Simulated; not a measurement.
**AlGePH (doublet): from a generated start to a stationary point**

Aim: relax a generated start of AlGePH (doublet) and see which bonds hold.

The runs use an electronic-structure code, Gaussian basis; UKS PBE0/def2-TZVP.

**1. Starting geometry**

4 atoms, charge 0, spin multiplicity 2.

Atoms are counted from 1 here; the program's logs count them from 0.

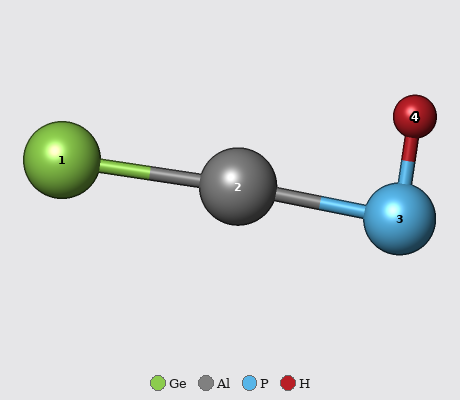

The starting geometry (germanium green, aluminium grey, phosphorus blue, hydrogen red); atoms are numbered from 1 in the order of the file.

Geometry (Å):

| atom | x (Å) | y (Å) | z (Å) |
| --- | --- | --- | --- |
| Ge1 | -2.95539 | -0.06911 | -0.00075 |
| Al2 | -0.53674 | -0.25855 | -0.00182 |
| P3 | 1.69076 | -0.54077 | -0.00214 |
| H4 | 1.80138 | 0.86843 | 0.00470 |

The start was built by rule and, where that kept it together, relaxed with GFN2-xTB. Sticks and bond lists go by distance. No spin-orbit coupling is included. 

**2. The run**

File in.yaml:

```yaml
crystal:
  periodic: [false, false, false]
  atoms:
    - {symbol: Ge, position_ang: [-2.955389, -0.069106, -0.000745]}
    - {symbol: Al, position_ang: [-0.536744, -0.258554, -0.001819]}
    - {symbol: P, position_ang: [1.690756, -0.540765, -0.002136]}
    - {symbol: H, position_ang: [1.801377, 0.868426, 0.004700]}
basis:
  gaussian: {orbitals: def2-TZVP}
magnetization: {spin_polarized: true, initial_magnetization: 1}
hamiltonian: {xc: pbe0}
relax: {f_tol: 0.004, max_steps: 80}
```

Run with:

```console
> dft run in.yaml --threads 1 --pin off --events-out ev --progress --plain --max-ram 2176MiB
```

Output, shortened:

```text
Functional definition: PBE0
  name "PBE0"
  cite "Adamo & Barone, J. Chem. Phys. 110, 6158 (1999) doi:10.1063/1.478522"
  cite "Perdew, Burke & Ernzerhof, Phys. Rev. Lett. 77, 3865 (1996) doi:10.1103/PhysRevLett.77.3865"
  parent pbe
[...]
1006 factors; their error is unknown
[...]
mean field -72404.95734935 eV, -2660.8331047458 hartree, gradient 4.2e-6 eV, S^2 1.310587; 11 other end points of the search recorded, 0 dependent functions left out
[...]
reference -72404.95737590 eV, -2660.8331057217 hartree; 31, 30 occupied and 97, 98 virtual orbitals, 1006 factors
relax step   1: F+E_penalty+E_count = -72404.95734935 eV  Δ(F+E_penalty+E_count) = +0.000e0 eV  max|allowed force component| = 3.940e-1 eV/Å  Δτ_max = 0.0000 Å  (361 SCF iters, accepted)
[...]
relax step   4: F+E_penalty+E_count = -72404.96193024 eV  Δ(F+E_penalty+E_count) = -1.704e-4 eV  max|allowed force component| = 1.489e-2 eV/Å  Δτ_max = 0.0189 Å  (100 SCF iters, accepted)
[...]
relax step   5: F+E_penalty+E_count = -72404.96194972 eV  Δ(F+E_penalty+E_count) = -1.948e-5 eV  max|allowed force component| = 1.187e-3 eV/Å  Δτ_max = 0.0020 Å  (85 SCF iters, accepted)
1006 factors; their error is unknown
[...]
mean field -72404.96194972 eV, -2660.8332738061 hartree, gradient 1.6e-5 eV, S^2 1.303402; 13 other end points of the search recorded, 0 dependent functions left out
[...]
reference -72404.96197625 eV, -2660.8332747812 hartree; 31, 30 occupied and 97, 98 virtual orbitals, 1006 factors
Total energy: -72404.96197625 eV, -2660.8332747812 hartree
Atom 0 at    -2.943069    -0.044152    -0.000778 Å, force    -0.001187     0.000429    -0.000017 eV/Å
Atom 1 at    -0.522683    -0.286647    -0.001626 Å, force    -0.000712    -0.001107     0.000033 eV/Å
Atom 2 at     1.707985    -0.550829    -0.002348 Å, force     0.000998     0.000158    -0.000019 eV/Å
Atom 3 at     1.757767     0.881630     0.004752 Å, force     0.000901     0.000520     0.000002 eV/Å
Dipole moment:    -0.163928     0.085829     0.000351 e Å
```

Run time: 3.5 min. Hardware: 1 thread of Arm Neoverse V1, shared host; peak memory 0.58 GiB.

Along the way:

| step | energy from step 1 (eV) | largest force component (eV/Å) |
| --- | --- | --- |
| 1 | 0.0000 | 0.3940 |
| 2 | -0.0036 | 0.1476 |
| 3 | -0.0044 | 0.0123 |
| 4 | -0.0046 | 0.0149 |
| 5 | -0.0046 | 0.0012 |

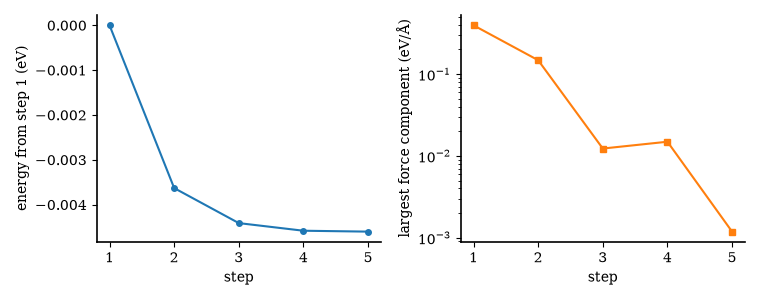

Energy and force, step by step.

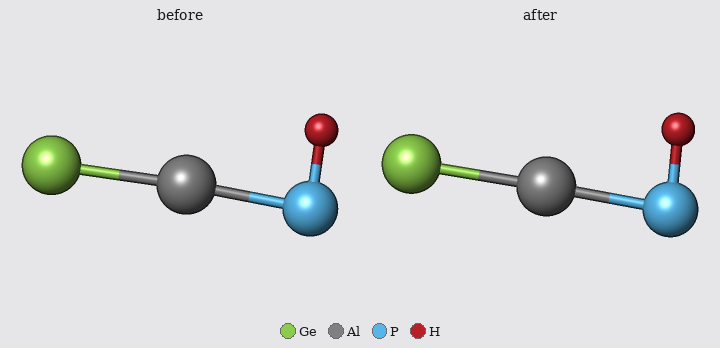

The geometry before (left) and after (right).

Close pairs (by a distance rule), those that changed most:

| bond | before (Å) | after (Å) | change (Å) |
| --- | --- | --- | --- |
| P3–H4 | 1.414 | 1.433 | +0.020 |
| Ge1–Al2 | 2.426 | 2.433 | +0.006 |
| Al2–P3 | 2.245 | 2.246 | +0.001 |

Mulliken charges at the end point, from the report:

| atom | value (e) |
| --- | --- |
| Ge1 | -0.10 |
| Al2 | 0.25 |
| P3 | -0.23 |
| H4 | 0.09 |

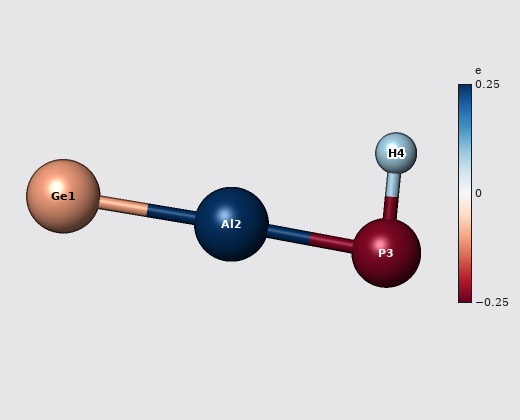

Mulliken charges at the end point, from the report, as colours on the atoms.

At the end: Bond lengths: Ge1–Al2 2.433 Å, Al2–P3 2.246 Å, P3–H4 1.433 Å. Angles: Ge1–Al2–P3 179.0°, Al2–P3–H4 85.2°.

**3. Results**

| quantity | value |
| --- | --- |
| steps | 5 |
| energy gained | 0.005 eV |
| shift from the start (rms) | 0.033 Å |
| total energy | -72404.9620 eV |
| dipole moment | 0.89 D |
| ⟨S²⟩ | 1.303 |

The bonds of the start are those of the end. P3–H4 went from 1.414 to 1.433 Å. The determinant is spin-contaminated (excess 0.55). No vibrations were run, so this is a stationary point, not a proven minimum, and this spin need not be the ground state's.
